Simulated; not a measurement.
Molecular dynamics of C2H10BNSi (part 1 of 2)

System: C2H10BNSi, SMILES CBN(C)[SiH3].
Method: RKS r2SCAN-d3bj/def2-SVP.

The geometry comes from this level: PBE0-D4/def2-TZVP. Figures and captions count atoms from 1; the log counts them from 0 in places.

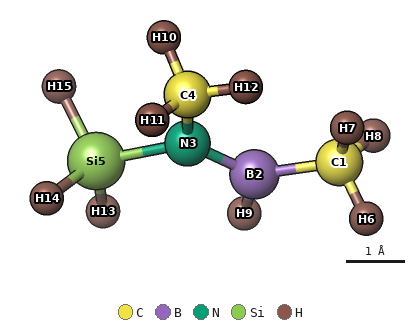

**Figure 1.** The input geometry (ball-and-stick view, seen at a tilt; atoms are numbered from 1 in the order of the input). Bond lengths as drawn: B–C 1.57 Å, B–H 1.20 Å, B–N 1.41 Å, C–H 1.09 to 1.10 Å, C–N 1.46 Å, H–Si 1.48 to 1.49 Å and N–Si 1.75 Å.

## Input file
```yaml
crystal:
  periodic: [false, false, false]
  atoms:
    - {symbol: C, position_ang: [-1.674568, 0.719438, 1.312798]}
    - {symbol: B, position_ang: [-0.413519, 0.925722, 0.403978]}
    - {symbol: N, position_ang: [0.318830, -0.088941, -0.238839]}
    - {symbol: C, position_ang: [0.003414, -1.508932, -0.149787]}
    - {symbol: Si, position_ang: [1.705825, 0.283648, -1.233538]}
    - {symbol: H, position_ang: [-1.496502, 1.180699, 2.290588]}
    - {symbol: H, position_ang: [-2.002010, -0.307874, 1.481741]}
    - {symbol: H, position_ang: [-2.518505, 1.272963, 0.885111]}
    - {symbol: H, position_ang: [-0.019882, 2.048606, 0.223876]}
    - {symbol: H, position_ang: [-0.237056, -1.921866, -1.135132]}
    - {symbol: H, position_ang: [0.850893, -2.075654, 0.249954]}
    - {symbol: H, position_ang: [-0.851082, -1.676511, 0.503265]}
    - {symbol: H, position_ang: [1.936893, 1.744151, -1.247793]}
    - {symbol: H, position_ang: [2.901228, -0.427161, -0.700481]}
    - {symbol: H, position_ang: [1.474241, -0.219089, -2.616339]}
basis:
  gaussian: {orbitals: def2-SVP}
hamiltonian: {xc: {name: r2SCAN}, dispersion: d3bj}
md: {timestep: 2 fs, n_steps: 20, ensemble: nve, temperature: 500, initial_velocities: maxwell_boltzmann, seed: 61}
```

Run as:
```bash
dft run in.yaml --threads 4 --pin off --events-out ev --progress --plain --max-ram 10444MiB
```

## What the program printed
```
Warning: the engine holds no damping parameters fitted to this dispersion correction and functional, so the run takes those fitted to r2scan beside the three-body term, which d3bj leaves out (hamiltonian.dispersion, under Limitations)
Functional definition: r2SCAN
  name "r2SCAN"
  cite "Furness, Kaplan, Ning, Perdew & Sun, J. Phys. Chem. Lett. 11, 8208 (2020) doi:10.1021/acs.jpclett.0c02405"
  cite "Furness, Kaplan, Ning, Perdew & Sun, J. Phys. Chem. Lett. 11, 9248 (2020) doi:10.1021/acs.jpclett.0c03077"
  parent r2scan
  parameter k0 = 0.174
  parameter k1 = 0.065
  parameter a1 = 4.9479
  exchange = r2scan_x(k0 = k0, k1 = k1, a1 = a1)
  correlation = r2scan_c
1418 factors; their error is unknown
mean field evaluation 1: about -12263.0137 eV, gradient 6.5e1 eV
mean field evaluation 2: about -12248.8441 eV, gradient 9.8e1 eV
mean field evaluation 4: about -12273.1039 eV, gradient 5.9e0 eV
mean field evaluation 8: about -12273.1910 eV, gradient 8.0e-2 eV
mean field evaluation 16: about -12273.1169 eV, gradient 5.2e-5 eV
mean field -12273.11693358 eV, -451.0287282916 hartree, gradient 1.2e-5 eV, S^2 0.000000; 0 other end points of the search recorded, 0 dependent functions left out
the calculation of the forces begins
reference -12273.11694546 eV, -451.0287287281 hartree; 24, 24 occupied and 100, 100 virtual orbitals, 1418 factors
md step     0: t =     0.00 fs  T =   500.0 K  F+E_penalty+E_count = -12273.21092254 eV  E_kin = 0.840190 eV  conserved = -12272.37073255 eV  (28 SCF iters)
these checks for a lower state are left out or cut short: starts, cluster_reference, orbital_swaps, neighbouring_geometries, increment
1418 factors; their error is unknown
mean field -12272.69694470 eV, -451.0132939851 hartree, gradient 2.0e-5 eV, S^2 0.000000; 0 other end points of the search recorded, 0 dependent functions left out
[... from here on the field's lines of each further geometry are left out, up to the last ...]
md step     1: t =     2.00 fs  T =   328.4 K  F+E_penalty+E_count = -12272.79098050 eV  E_kin = 0.551840 eV  conserved = -12272.23914003 eV  (29 SCF iters, 3 dispersion substeps)
md step     2: t =     4.00 fs  T =   270.9 K  F+E_penalty+E_count = -12272.76059809 eV  E_kin = 0.455239 eV  conserved = -12272.30535942 eV  (30 SCF iters, 3 dispersion substeps)
md step     3: t =     6.00 fs  T =   210.3 K  F+E_penalty+E_count = -12272.65367416 eV  E_kin = 0.353441 eV  conserved = -12272.30023353 eV  (29 SCF iters, 3 dispersion substeps)
md step     4: t =     8.00 fs  T =   132.2 K  F+E_penalty+E_count = -12272.48032597 eV  E_kin = 0.222224 eV  conserved = -12272.25810179 eV  (30 SCF iters, 3 dispersion substeps)
md step     5: t =    10.00 fs  T =   208.9 K  F+E_penalty+E_count = -12272.67837478 eV  E_kin = 0.351107 eV  conserved = -12272.32726770 eV  (29 SCF iters, 3 dispersion substeps)
md step     6: t =    12.00 fs  T =   207.7 K  F+E_penalty+E_count = -12272.59627260 eV  E_kin = 0.349072 eV  conserved = -12272.24720033 eV  (29 SCF iters, 3 dispersion substeps)
md step     7: t =    14.00 fs  T =   315.1 K  F+E_penalty+E_count = -12272.86034134 eV  E_kin = 0.529457 eV  conserved = -12272.33088458 eV  (29 SCF iters, 3 dispersion substeps)
md step     8: t =    16.00 fs  T =   280.1 K  F+E_penalty+E_count = -12272.76547436 eV  E_kin = 0.470679 eV  conserved = -12272.29479493 eV  (29 SCF iters, 3 dispersion substeps)
md step     9: t =    18.00 fs  T =   245.9 K  F+E_penalty+E_count = -12272.67353212 eV  E_kin = 0.413126 eV  conserved = -12272.26040630 eV  (29 SCF iters, 3 dispersion substeps)
md step    10: t =    20.00 fs  T =   357.1 K  F+E_penalty+E_count = -12272.95747991 eV  E_kin = 0.600122 eV  conserved = -12272.35735781 eV  (29 SCF iters, 3 dispersion substeps)
md step    11: t =    22.00 fs  T =   225.8 K  F+E_penalty+E_count = -12272.61657514 eV  E_kin = 0.379379 eV  conserved = -12272.23719632 eV  (28 SCF iters, 3 dispersion substeps)
md step    12: t =    24.00 fs  T =   266.8 K  F+E_penalty+E_count = -12272.77645984 eV  E_kin = 0.448395 eV  conserved = -12272.32806507 eV  (30 SCF iters, 3 dispersion substeps)
md step    13: t =    26.00 fs  T =   278.6 K  F+E_penalty+E_count = -12272.77913013 eV  E_kin = 0.468112 eV  conserved = -12272.31101824 eV  (29 SCF iters, 3 dispersion substeps)
md step    14: t =    28.00 fs  T =   218.7 K  F+E_penalty+E_count = -12272.64236569 eV  E_kin = 0.367479 eV  conserved = -12272.27488658 eV  (31 SCF iters, 3 dispersion substeps)
md step    15: t =    30.00 fs  T =   291.0 K  F+E_penalty+E_count = -12272.82952363 eV  E_kin = 0.488924 eV  conserved = -12272.34059931 eV  (30 SCF iters, 3 dispersion substeps)
md step    16: t =    32.00 fs  T =   227.4 K  F+E_penalty+E_count = -12272.63950194 eV  E_kin = 0.382074 eV  conserved = -12272.25742750 eV  (29 SCF iters, 3 dispersion substeps)
md step    17: t =    34.00 fs  T =   271.2 K  F+E_penalty+E_count = -12272.80328646 eV  E_kin = 0.455673 eV  conserved = -12272.34761303 eV  (29 SCF iters, 3 dispersion substeps)
md step    18: t =    36.00 fs  T =   241.6 K  F+E_penalty+E_count = -12272.71091451 eV  E_kin = 0.406061 eV  conserved = -12272.30485330 eV  (30 SCF iters, 3 dispersion substeps)
md step    19: t =    38.00 fs  T =   205.9 K  F+E_penalty+E_count = -12272.64116461 eV  E_kin = 0.345921 eV  conserved = -12272.29524383 eV  (29 SCF iters, 3 dispersion substeps)
the calculation of the forces begins
reference -12272.70099162 eV, -451.0134427067 hartree; 24, 24 occupied and 100, 100 virtual orbitals, 1418 factors
1418 factors; their error is unknown
mean field evaluation 192: about -12272.7010 eV, gradient 7.4e-3 eV
mean field -12272.70097977 eV, -451.0134422712 hartree, gradient 2.5e-5 eV, S^2 0.000000; 1 other end points of the search recorded, 0 dependent functions left out
the calculation of the forces begins
reference -12272.70099162 eV, -451.0134427067 hartree; 24, 24 occupied and 100, 100 virtual orbitals, 1418 factors
md step    20: t =    40.00 fs  T =   270.8 K  F+E_penalty+E_count = -12272.79416935 eV  E_kin = 0.455069 eV  conserved = -12272.33909991 eV  (29 SCF iters, 3 dispersion substeps)
```

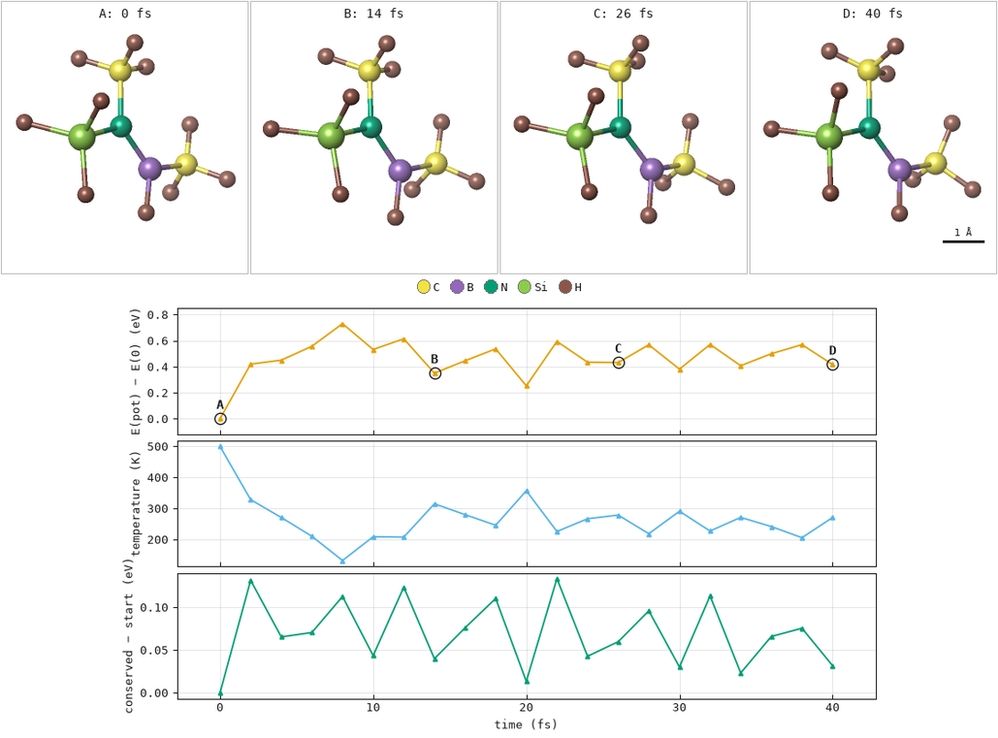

**Figure 2.** Frames of the molecular dynamics (ball-and-stick, seen at a tilt) above the curves, on which the letters mark them. The trajectory kept here has 21 frames over 40 fs. The temperature starts at 500 K, ranges from 132 to 500 K and averages 260 K over the second half. The potential energy ends 0.417 eV above its first value. The conserved quantity stays within 0.13 eV. After an unweighted best fit of the last frame on the first, the root-mean-square displacement is 0.27 Å.

```
Total energy: -12272.79418120 eV, -451.0168673603 hartree
Atom 0 at    -1.736438     0.683623     1.339150 Å, force     1.827461     0.491459     0.973662 eV/Å
Atom 1 at    -0.411828     0.956099     0.437031 Å, force     0.397764     0.324461     0.618453 eV/Å
Atom 2 at     0.317279    -0.048493    -0.239831 Å, force     0.317669    -0.628923    -0.190283 eV/Å
Atom 3 at     0.001617    -1.520188    -0.154670 Å, force     0.450679     1.716857     1.587688 eV/Å
Atom 4 at     1.734135     0.276176    -1.255691 Å, force    -0.612931     0.781708    -1.126049 eV/Å
Atom 5 at    -1.735624     1.395610     2.205222 Å, force    -0.024840    -0.184660    -0.536377 eV/Å
Atom 6 at    -1.887726    -0.305901     1.814893 Å, force     0.170312     0.039188    -0.465675 eV/Å
Atom 7 at    -2.595076     0.928880     0.755785 Å, force    -1.210895     0.247964    -0.676439 eV/Å
Atom 8 at     0.162443     2.100831     0.347783 Å, force    -0.970292    -0.931852     0.087104 eV/Å
Atom 9 at     0.049643    -2.060359    -1.085570 Å, force    -0.113152    -0.106959    -0.893389 eV/Å
Atom 10 at     0.743417    -1.978010     0.540432 Å, force    -0.405926    -0.044856    -0.193203 eV/Å
Atom 11 at    -0.993946    -1.529196     0.295191 Å, force    -0.162206    -0.673440    -0.060939 eV/Å
Atom 12 at     2.258626     1.742976    -1.327403 Å, force    -0.432523    -1.073018     0.371098 eV/Å
Atom 13 at     2.778287    -0.713770    -0.939370 Å, force     0.390728    -0.098339     0.226958 eV/Å
Atom 14 at     1.231446    -0.081553    -2.651441 Å, force     0.378152     0.140411     0.277390 eV/Å
Dipole moment:    -0.002075    -0.295514     0.031435 e Å
```

## Trajectory as extended XYZ (Å, eV, eV/Å), 14 of the 21 frames kept, from step=0 to step=20
```
15
Properties=species:S:1:pos:R:3:forces:R:3 step=0 time_fs=0.0 energy=-12273.21092 temperature=500.0
C    -1.6746    0.7194    1.3128    0.1561  -0.0411  -0.1159
B    -0.4135    0.9257    0.4040   -0.1979   0.0671   0.1552
N     0.3188   -0.0889   -0.2388   -0.1558  -0.1732   0.1006
C     0.0034   -1.5089   -0.1498    0.0216   0.1239  -0.0008
Si    1.7058    0.2836   -1.2335    0.3023   0.1341  -0.2110
H    -1.4965    1.1807    2.2906    0.0444   0.1373   0.2515
H    -2.0020   -0.3079    1.4817   -0.0966  -0.2867   0.0495
H    -2.5185    1.2730    0.8851   -0.2146   0.1608  -0.1057
H    -0.0199    2.0486    0.2239    0.0779   0.2745  -0.0321
H    -0.2371   -1.9219   -1.1351   -0.0690  -0.1445  -0.2772
H     0.8509   -2.0757    0.2500    0.2330  -0.1868   0.1099
H    -0.8511   -1.6765    0.5033   -0.2504  -0.0623   0.1882
H     1.9369    1.7442   -1.2478    0.0395   0.1129  -0.0177
H     2.9012   -0.4272   -0.7005    0.1162  -0.0665   0.0356
H     1.4742   -0.2191   -2.6163   -0.0068  -0.0497  -0.1300
15
Properties=species:S:1:pos:R:3:forces:R:3 step=2 time_fs=4.0 energy=-12272.76060 temperature=270.9
C    -1.6691    0.6953    1.3275   -1.5212   0.9784  -1.2642
B    -0.4158    0.9547    0.4114    1.1301   0.5296  -0.6487
N     0.3449   -0.0701   -0.2405   -1.8251  -0.9407   0.5095
C     0.0190   -1.5038   -0.1701   -1.2186  -0.5409   0.4921
Si    1.6884    0.2710   -1.2298    1.5922  -0.5600  -0.5450
H    -1.5670    1.2587    2.2636    0.0550  -0.2505   0.3715
H    -2.0440   -0.3545    1.4693    0.4286   0.7894   0.0943
H    -2.5395    1.2925    0.8180    1.1672  -0.9601   0.6354
H     0.1071    2.1136    0.1264   -1.0857  -1.1830   0.7277
H    -0.2498   -2.0101   -1.1558    0.4775   0.7413   0.7826
H     0.8130   -2.0697    0.3352    0.4257  -0.1156  -0.2862
H    -0.8538   -1.6778    0.5118    0.3326   0.2560  -0.5528
H     1.8172    1.6921   -1.1993    0.4947   1.2060   0.0028
H     2.8802   -0.4953   -0.6699   -0.2380   0.3035  -0.2120
H     1.5701   -0.1243   -2.6593   -0.2150  -0.2535  -0.1070
15
Properties=species:S:1:pos:R:3:forces:R:3 step=3 time_fs=6.0 energy=-12272.65367 temperature=210.3
C    -1.6744    0.6844    1.3242    0.3595   2.6007   1.1047
B    -0.4117    0.9723    0.4121    1.0042  -0.3953  -0.4556
N     0.3514   -0.0640   -0.2395   -2.2476  -1.1205   0.5351
C     0.0198   -1.5029   -0.1793    0.5088  -0.5122   1.8805
Si    1.6826    0.2635   -1.2288    1.9253   0.5803  -0.9535
H    -1.5910    1.3191    2.3314   -0.0785  -1.5735  -1.7157
H    -2.0419   -0.3318    1.4664    0.1692  -0.2390   0.2905
H    -2.4817    1.2479    0.8205   -0.2154  -0.0502  -0.0688
H     0.1157    2.0833    0.1143   -0.9964  -0.6015   0.7101
H    -0.2312   -2.0156   -1.1212    0.2867   0.3478  -0.2758
H     0.8345   -2.0858    0.3740   -0.5054   0.5466  -0.9342
H    -0.8355   -1.6650    0.4859   -0.3057   0.1324  -0.0514
H     1.7831    1.7343   -1.1751    0.5047   0.2100  -0.0430
H     2.8581   -0.5148   -0.6651   -0.1420   0.3007  -0.2044
H     1.6071   -0.0906   -2.6896   -0.2672  -0.2262   0.1817
```

Run time: the run behind this (15 atoms in its input) needed 39 s of wall time on 4 threads of AMD EPYC 7B13. The host was shared with other jobs. The program was a development build.
